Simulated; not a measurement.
# SrCo$_{2}$As$_{2}$: geometry relaxation (part 1 of 2)

SrCo$_{2}$As$_{2}$ (I4/mmm, 5 atoms in the cell), computed with DFT PBE, scalar-relativistic, plane waves, PAW, spin-polarised.

The structure derives from a Materials Project entry. Figures and captions count atoms from 1; the log counts them from 0 in places.

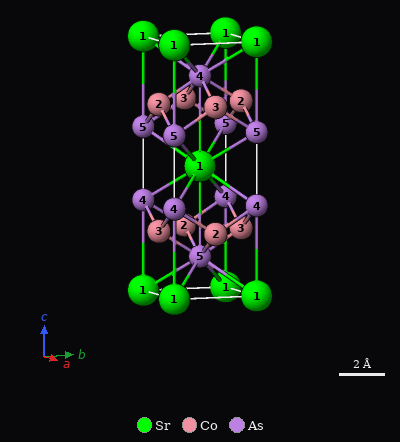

*The structure as given in the input (ball-and-stick view of the cell 2 times as large as that of the calculation, set on its symmetry axes, seen slightly off an axis; atoms are numbered from 1 in the order of the input).*

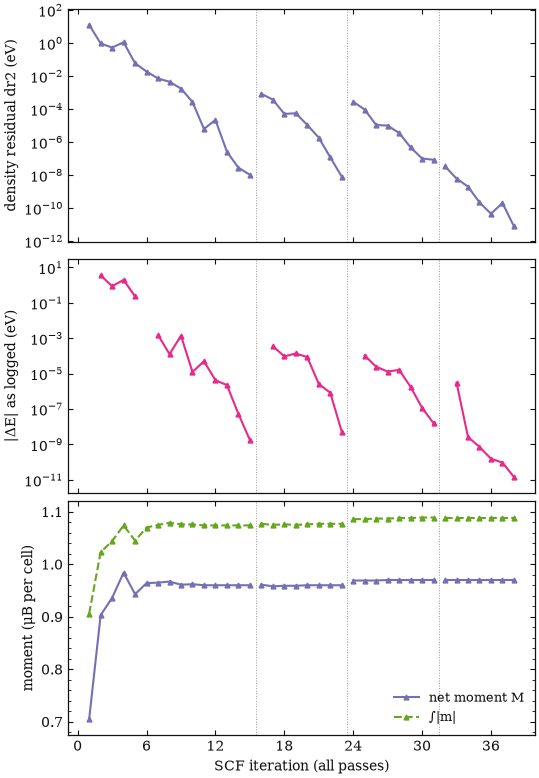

*Convergence of the self-consistent field: density residual dr2, size of the energy change and magnetic moment against the SCF iteration. The dotted lines part the SCF passes of the relaxation: geometry steps, rejected trials and re-solves on a re-selected basis.*

The passes take 15, 8, 8 and 7 iterations. The net moment goes from 0.7 to 1.0 μB per cell.

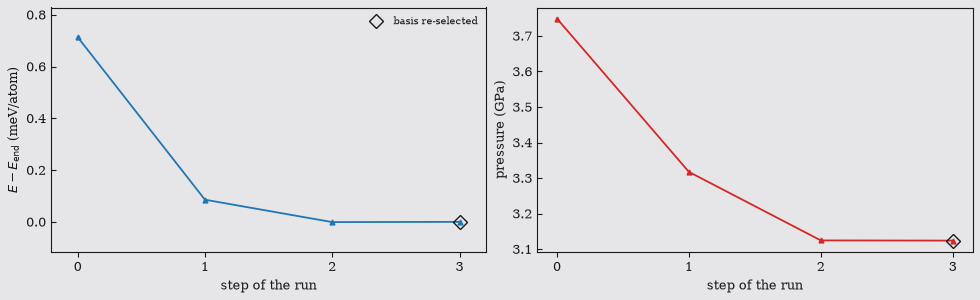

*Progress of the relaxation, step by step (the first geometry is step 0 here and step 1 in the log).*

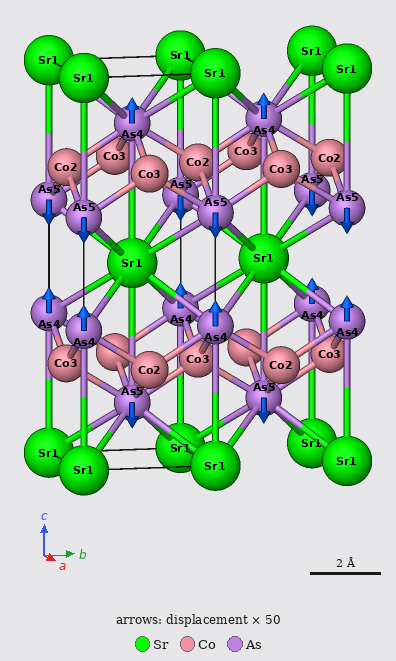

*The starting structure with the displacements (without the part carried along by the change of the cell) as blue arrows, magnified 50 times (ball-and-stick view of the cell 2 times as large as that of the calculation, set on its symmetry axes, repeated 1 × 2 × 1, seen slightly off an axis).*

The energy falls by 0.7 meV per atom in 2 geometry steps. The largest force component goes from 0.2 to 0.0065 eV/Å. The pressure goes from 3.75 to 3.12 GPa. The largest moves relative to the cell, 0.015 Å, are those of As4 and As5. Sr and Co stay in place. The drawn cell changes at constant volume: a = b 3.927 → 3.936 Å (+0.2 %), c 11.423 → 11.369 Å (−0.5 %). Among the contacts that change: Co2–As4 2.305 → 2.314 Å, Sr1–As4 3.229 → 3.223 Å. The space group stays I4/mmm (No. 139). A last SCF at the same geometry on a re-selected plane-wave basis shifts the energy by +0.0 meV per atom. (Atoms are counted from 1 in the order of the input.)

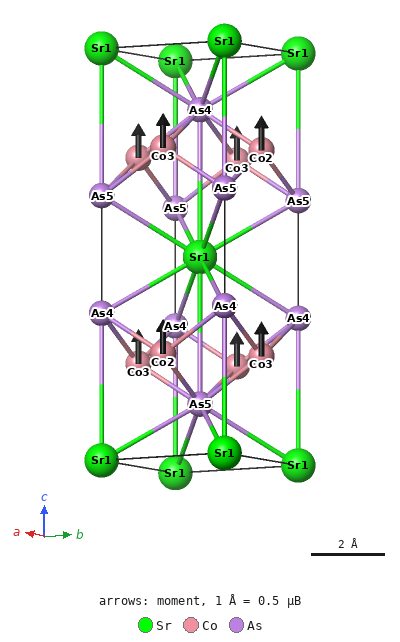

*Magnetic moments of the sites as black arrows (ball-and-stick view of the cell 2 times as large as that of the calculation, set on its symmetry axes, seen at an oblique angle; atoms are numbered from 1 in the order of the input); small moments hardly show. The run is collinear, so the axis drawn is arbitrary.*

Site moments: Co2, Co3 (0.48 μB). They are counted near the atoms and needn't add up to the moment of the cell.

These pictures come from the run below.

**Input file**
```yaml
crystal:
  lattice:
    - [-1.9633937664, 1.9633937664, 5.7114649161]
    - [1.9633937664, -1.9633937664, 5.7114649161]
    - [1.9633937664, 1.9633937664, -5.7114649161]
  atoms:
    - { symbol: Sr, position: [0.0, 0.0, 0.0] }
    - { symbol: Co, position: [0.75, 0.25, 0.5], spin: 0.55 }
    - { symbol: Co, position: [0.25, 0.75, 0.5], spin: 0.55 }
    - { symbol: As, position: [0.3557783808, 0.3557783808, 0.0] }
    - { symbol: As, position: [0.6442216192, 0.6442216192, 0.0] }
basis:
  ecutwfc: 420
  ecutrho_ratio: 4
kpoints:
  mp_grid: { grid: [14, 14, 14] }
hamiltonian:
  xc: pbe
scf:
  occupations: { method: gaussian, width: 0.05 }
output:
  forces: true
  stress: true
  eigenvalues: true
  populations: true
magnetization:
  spin_polarized: true
relax:
  f_tol: 0.01
  max_steps: 40
  cell: { stress_tol: 0.1, fix: [volume] }
```

Launch command:
```bash
dft run input.yaml --threads 2 --pin off --max-ram 5120MiB --backend cpu --events-out ev --progress --plain --runs-dir out
```

**What the program printed**
```
basis.fft_grid_basis auto: the FFT boxes are laid along the combinations [[1, 0, 1], [0, 1, 1], [0, 0, 1]] of the cell's own vectors, 3.927, 3.927 and 6.351 Å long. The dense box has 27×27×45 points. Along the cell's own vectors, as sized, it would have 45×45×45, 2.78 times as many. Of the 16 symmetry operations that the crystal satisfies within crystal.symmetry.tolerance (time reversal apart; of a slab, those that keep its plane) the dense box along the cell's own vectors carries 16, and the one as laid loses 12 of those. basis.fft_grid_basis: typed keeps the cell's own vectors: state it where this run's energies or levels are differenced outside the engine with another run's, or held beside a run that keeps those vectors.
Engine: dft, x86_64-unknown-linux-gnu
Pseudopotentials: kind: paw
Pseudopotential: Sr, paw, valence charge 10, recommended cutoff 420 eV (normal), Sr.paw
Pseudopotential: Co, paw, valence charge 17, recommended cutoff 420 eV (normal), Co.paw
Pseudopotential: As, paw, valence charge 15, recommended cutoff 420 eV (normal), As.paw
Functional definition: PBE
  parameter kappa = 0.804
  parameter beta = 0.06672455060314922
  exchange = pbe_x(kappa = kappa, mu = beta*pi^2/3)
  correlation = pbe_c(beta = beta)
Crystal: 5 atoms, lattice volume = 88.069 Å³
Basis set: ecut = 420 eV, 1719 PW (Γ), FFT grids on a1+a3, a2+a3, a3, exchange–correlation on 54×54×90 points (8 copies of the dense FFT grid, shifted against one another)
Bands: 46, of which v1, the nominal top of the filled ones, is band 37 counted from 1 (36 counted from 0)
Symmetry: 16 space group operations
Space group: I4/mmm (ITA 139), of the structure as read, at distance tolerance 4.4e-5 Å
Magnetic group: BNS 139.531 (UNI 1191), of the structure as read, at distance tolerance 4.4e-5 Å
k-points: 244 of 2744
Non-local potential: Sr, projectors of the file, l = 0: 3, l = 1: 2, l = 2: 2
Non-local potential: Co, projectors of the file, l = 0: 3, l = 1: 2, l = 2: 3, l = 3: 1
Non-local potential: As, projectors of the file, l = 0: 2, l = 1: 2, l = 2: 3, l = 3: 1
PAW form: soft (Blöchl's): semilocal exchange-correlation on the pseudo side does not see the compensation charge
PAW one-centre angular grid: Sr, 110 points (default); XC on 64 Gauss nodes
PAW one-centre angular grid: Co, 590 points (default); XC on 64 Gauss nodes
PAW one-centre angular grid: As, 590 points (default); XC on 64 Gauss nodes
Initial density: superposition of atomic densities (chi_scale 0.1, normalization cell, long waves kept (reshape's long-wave potential 0.01 eV rms))
Starting moments: Σ|m| = 1.1 μB on 2 of 5 sites
Initial wavefunctions: pseudopotential atomic-orbital guess
Functional: x = pbe(κ = 0.804, μ = 0.2195149727645171), c = pbe(β = 0.06672455060314922)
SCF iter   1: F=—  HF=-23512.238159 eV  |F-HF|=—  |Δ(HF+E_count)|=         —  Δρ=7.27e-2 (↑7.27e-2 ↓5.85e-2)  dr2=1.29e1  dr2_m=5.19e-2  M=0.705 μB ∫|m|=0.906 μB  β_m=0.30  ethr=3.10e-3  ⟨swp⟩=7.3  Hψ=96333  notcnv=0  defer=35
Mixer restart at iter 1: flushing history
preconditioner: auto → Kerker (q_TF=auto, 2.650 Å⁻¹)  [metal: Δε(μ)=0.001 eV  Ē_g=9.246 eV  σ=0.050 eV  W_gap=0.01  n_scr=32 (ndim 8)  ℏωp=23.7 eV  f_vac=0.000  D(μ)=5.01/eV (n_scr^D=52)]
spin=Collinear: Kerker preconditioning applied to the charge; magnetization (m = ρ↑ − ρ↓) channel mixes plain (no charge-response kernel on spin).
SCF iter   2: F=—  HF=-23508.691528 eV  |F-HF|=—  |Δ(HF+E_count)|=    3.55e0  Δρ=1.54e-2 (↑1.34e-2 ↓1.54e-2)  dr2=9.57e-1  dr2_m=2.02e-2  M=0.903 μB ∫|m|=1.023 μB  β_m=0.30  ethr=3.10e-3  ⟨swp⟩=3.0  Hψ=49201  notcnv=0  defer=1557
SCF iter   3: F=—  HF=-23509.569491 eV  |F-HF|=—  |Δ(HF+E_count)|=   8.78e-1  Δρ=1.34e-2 (↑1.34e-2 ↓1.34e-2)  dr2=5.37e-1  dr2_m=1.95e-2  M=0.936 μB ∫|m|=1.044 μB  β_m=0.65  ethr=1.29e-3  ⟨swp⟩=2.0  Hψ=29720  notcnv=0  defer=1662
SCF iter   4: F=—  HF=-23511.560426 eV  |F-HF|=—  |Δ(HF+E_count)|=    1.99e0  Δρ=1.96e-2 (↑1.96e-2 ↓1.66e-2)  dr2=1.13e0  dr2_m=5.92e-3  M=0.984 μB ∫|m|=1.074 μB  β_m=0.83  ethr=7.25e-4  ⟨swp⟩=3.0  Hψ=34102  notcnv=0  defer=1662
SCF iter   5: F=—  HF=-23511.790837 eV  |F-HF|=—  |Δ(HF+E_count)|=   2.30e-1  Δρ=5.61e-3 (↑5.42e-3 ↓5.61e-3)  dr2=6.03e-2  dr2_m=8.25e-4  M=0.943 μB ∫|m|=1.045 μB  β_m=0.81  ethr=7.25e-4  ⟨swp⟩=3.0  Hψ=49454  notcnv=0  defer=1736
SCF iter   6: F=—  HF=-23511.790282 eV  |F-HF|=—  |Δ(HF+E_count)|=         —  Δρ=1.77e-3 (↑1.62e-3 ↓1.77e-3)  dr2=1.90e-2  dr2_m=7.54e-4  M=0.964 μB ∫|m|=1.070 μB  β_m=0.81  ethr=8.15e-5  ⟨swp⟩=2.0  Hψ=40552  notcnv=0  defer=1736
Mixer restart at iter 6: flushing history
SCF iter   7: F=—  HF=-23511.788747 eV  |F-HF|=—  |Δ(HF+E_count)|=   1.53e-3  Δρ=1.16e-3 (↑8.55e-4 ↓1.16e-3)  dr2=7.20e-3  dr2_m=6.35e-5  M=0.965 μB ∫|m|=1.075 μB  β_m=0.91  ethr=2.57e-5  ⟨swp⟩=2.0  Hψ=38448  notcnv=0  defer=1736
SCF iter   8: F=—  HF=-23511.788621 eV  |F-HF|=—  |Δ(HF+E_count)|=   1.27e-4  Δρ=1.11e-3 (↑1.11e-3 ↓9.10e-4)  dr2=4.56e-3  dr2_m=1.03e-5  M=0.967 μB ∫|m|=1.079 μB  β_m=0.73  ethr=9.73e-6  ⟨swp⟩=2.0  Hψ=39294  notcnv=0  defer=1736
SCF iter   9: F=—  HF=-23511.787234 eV  |F-HF|=—  |Δ(HF+E_count)|=   1.39e-3  Δρ=1.12e-3 (↑1.12e-3 ↓6.26e-4)  dr2=1.76e-3  dr2_m=6.01e-5  M=0.961 μB ∫|m|=1.076 μB  β_m=0.58  ethr=6.17e-6  ⟨swp⟩=2.0  Hψ=39038  notcnv=0  defer=1736
SCF iter  10: F=—  HF=-23511.787247 eV  |F-HF|=—  |Δ(HF+E_count)|=   1.25e-5  Δρ=4.09e-4 (↑4.09e-4 ↓1.63e-4)  dr2=2.73e-4  dr2_m=2.25e-5  M=0.962 μB ∫|m|=1.076 μB  β_m=0.79  ethr=2.38e-6  ⟨swp⟩=2.0  Hψ=26895  notcnv=0  defer=1736
SCF iter  11: F=—  HF=-23511.787297 eV  |F-HF|=—  |Δ(HF+E_count)|=   5.06e-5  Δρ=4.37e-5 (↑4.37e-5 ↓3.62e-5)  dr2=6.29e-6  dr2_m=4.10e-7  M=0.960 μB ∫|m|=1.074 μB  β_m=0.76  ethr=3.69e-7  ⟨swp⟩=2.0  Hψ=28935  notcnv=0  defer=1736
SCF iter  12: F=—  HF=-23511.787293 eV  |F-HF|=—  |Δ(HF+E_count)|=   4.27e-6  Δρ=9.86e-5 (↑9.86e-5 ↓8.31e-5)  dr2=2.20e-5  dr2_m=1.01e-7  M=0.960 μB ∫|m|=1.074 μB  β_m=0.76  ethr=8.50e-9  ⟨swp⟩=2.0  Hψ=41180  notcnv=0  defer=1726
SCF iter  13: F=—  HF=-23511.787295 eV  |F-HF|=—  |Δ(HF+E_count)|=   2.26e-6  Δρ=8.41e-6 (↑8.41e-6 ↓8.15e-6)  dr2=2.62e-7  dr2_m=4.11e-9  M=0.960 μB ∫|m|=1.074 μB  β_m=0.88  ethr=8.50e-9  ⟨swp⟩=2.0  Hψ=40556  notcnv=0  defer=1726
SCF iter  14: F=—  HF=-23511.787295 eV  |F-HF|=—  |Δ(HF+E_count)|=   5.35e-8  Δρ=2.85e-6 (↑2.85e-6 ↓2.53e-6)  dr2=2.83e-8  dr2_m=9.63e-11  M=0.960 μB ∫|m|=1.074 μB  β_m=0.94  ethr=3.54e-10  ⟨swp⟩=2.0  Hψ=36773  notcnv=0  defer=1726
SCF iter  15: F=-23511.787295 eV  HF=-23511.787295 eV  |F-HF|=8.17e-9  |Δ(HF+E_count)|=   1.79e-9  Δρ=1.55e-6 (↑1.50e-6 ↓1.55e-6)  dr2=1.05e-8  dr2_m=1.09e-11  M=0.960 μB ∫|m|=1.074 μB  ethr=3.82e-11  ⟨swp⟩=9.0  Hψ=95772  notcnv=0
SCF 1 converged in 15 iterations: F = -23511.787295 eV  dr2 = 1.05e-8
  greatest PAW one-centre occupation: 1.001 electrons in one spin orbital (limit 2), on the Co atom at site 2 (counted from 0), in its partial waves of l = 1
relax step   1: F+E_penalty+E_count = -23511.78729519 eV  Δ(F+E_penalty+E_count) = +0.000e0 eV  max|allowed force component| = 2.000e-1 eV/Å  Δτ_max = 0.0000 Å  P = +3.749 GPa  Ω = 88.069 Å³  fix = [volume]  reactions: volume +3.749 GPa  (15 SCF iters, dr2 threshold 1.00e-7 eV, accepted)
Initial density: handed on by an earlier stage of this run
Starting moments: Σ|m| = 1.1 μB on 2 of 5 sites; this step starts from the density that it was given
Initial wavefunctions: those handed on with the density
iter 1 solved again at ethr=1.17e-6 eV; its pass at ethr=3.10e-3 eV (dr2=8.65e-4 eV) is discarded
SCF iter   1: F=—  HF=-23511.790473 eV  |F-HF|=—  |Δ(HF+E_count)|=         —  Δρ=5.78e-4 (↑5.78e-4 ↓4.72e-4)  dr2=8.51e-4  dr2_m=5.43e-6  M=0.961 μB ∫|m|=1.077 μB  β_m=0.65  ethr=1.17e-6  ⟨swp⟩=2.0  Hψ=98794  notcnv=0
preconditioner: auto → Kerker (q_TF=auto, 2.139 Å⁻¹)  [metal: Δε(μ)=0.002 eV  Ē_g=9.400 eV  σ=0.050 eV  W_gap=0.02  n_scr=10 (ndim 8)  ℏωp=23.7 eV  f_vac=0.000  D(μ)=3.49/eV (n_scr^D=32)]
spin=Collinear: Kerker preconditioning applied to the charge; magnetization (m = ρ↑ − ρ↓) channel mixes plain (no charge-response kernel on spin).
SCF iter   2: F=—  HF=-23511.790114 eV  |F-HF|=—  |Δ(HF+E_count)|=   3.59e-4  Δρ=5.41e-4 (↑5.41e-4 ↓4.14e-4)  dr2=3.77e-4  dr2_m=4.51e-6  M=0.958 μB ∫|m|=1.075 μB  β_m=0.36  ethr=1.15e-6  ⟨swp⟩=2.0  Hψ=40590  notcnv=0
SCF iter   3: F=—  HF=-23511.790209 eV  |F-HF|=—  |Δ(HF+E_count)|=   9.52e-5  Δρ=1.48e-4 (↑1.48e-4 ↓1.43e-4)  dr2=5.16e-5  dr2_m=5.06e-7  M=0.959 μB ∫|m|=1.076 μB  β_m=0.58  ethr=5.09e-7  ⟨swp⟩=2.0  Hψ=28114  notcnv=0
SCF iter   4: F=—  HF=-23511.790347 eV  |F-HF|=—  |Δ(HF+E_count)|=   1.38e-4  Δρ=1.28e-4 (↑1.28e-4 ↓1.04e-4)  dr2=5.61e-5  dr2_m=2.10e-7  M=0.959 μB ∫|m|=1.075 μB  β_m=0.79  ethr=6.97e-8  ⟨swp⟩=2.0  Hψ=40433  notcnv=0
SCF iter   5: F=—  HF=-23511.790434 eV  |F-HF|=—  |Δ(HF+E_count)|=   8.63e-5  Δρ=4.98e-5 (↑2.36e-5 ↓4.98e-5)  dr2=1.10e-5  dr2_m=4.95e-7  M=0.960 μB ∫|m|=1.076 μB  β_m=0.90  ethr=6.97e-8  ⟨swp⟩=2.0  Hψ=29585  notcnv=0
SCF iter   6: F=—  HF=-23511.790436 eV  |F-HF|=—  |Δ(HF+E_count)|=   2.63e-6  Δρ=1.31e-5 (↑1.31e-5 ↓1.25e-5)  dr2=1.87e-6  dr2_m=2.15e-9  M=0.960 μB ∫|m|=1.077 μB  β_m=0.82  ethr=1.49e-8  ⟨swp⟩=2.0  Hψ=36623  notcnv=0
SCF iter   7: F=—  HF=-23511.790435 eV  |F-HF|=—  |Δ(HF+E_count)|=   8.36e-7  Δρ=4.18e-6 (↑3.70e-6 ↓4.18e-6)  dr2=1.20e-7  dr2_m=1.74e-9  M=0.960 μB ∫|m|=1.077 μB  β_m=0.84  ethr=2.52e-9  ⟨swp⟩=2.0  Hψ=36543  notcnv=0
SCF iter   8: F=-23511.790435 eV  HF=-23511.790435 eV  |F-HF|=2.56e-9  |Δ(HF+E_count)|=   5.37e-9  Δρ=1.96e-6 (↑1.96e-6 ↓1.58e-6)  dr2=8.16e-9  dr2_m=1.03e-10  M=0.960 μB ∫|m|=1.077 μB  ethr=1.62e-10  ⟨swp⟩=2.1  Hψ=78938  notcnv=0
the search or the solves at the SCF's close seem to have found levels that the self-consistency loop had missed (the run counts 2). By its estimate they hold under 1e-12 electrons; where the run keeps them, the occupations were computed again with them
SCF 2 converged in 8 iterations: F = -23511.790435 eV  dr2 = 8.16e-9
relax step   2: F+E_penalty+E_count = -23511.79043544 eV  Δ(F+E_penalty+E_count) = -3.140e-3 eV  max|allowed force component| = 5.429e-2 eV/Å  Δτ_max = 0.0108 Å  P = +3.317 GPa  Ω = 88.069 Å³  fix = [volume]  reactions: volume +3.317 GPa  (8 SCF iters, dr2 threshold 5.00e-7 eV, accepted)
iter 1 solved again at ethr=3.98e-7 eV; its pass at ethr=3.10e-3 eV (dr2=2.94e-4 eV) is discarded
```

Time and hardware: the PBE fixed-volume relaxation behind this (5 atoms in its input) took 9.4 min of wall time on 2 threads of Intel Xeon at 2.5 GHz (Skylake/Cascade Lake), with a peak memory of 1.4 GiB. The host was shared with other jobs. The program was a development build.
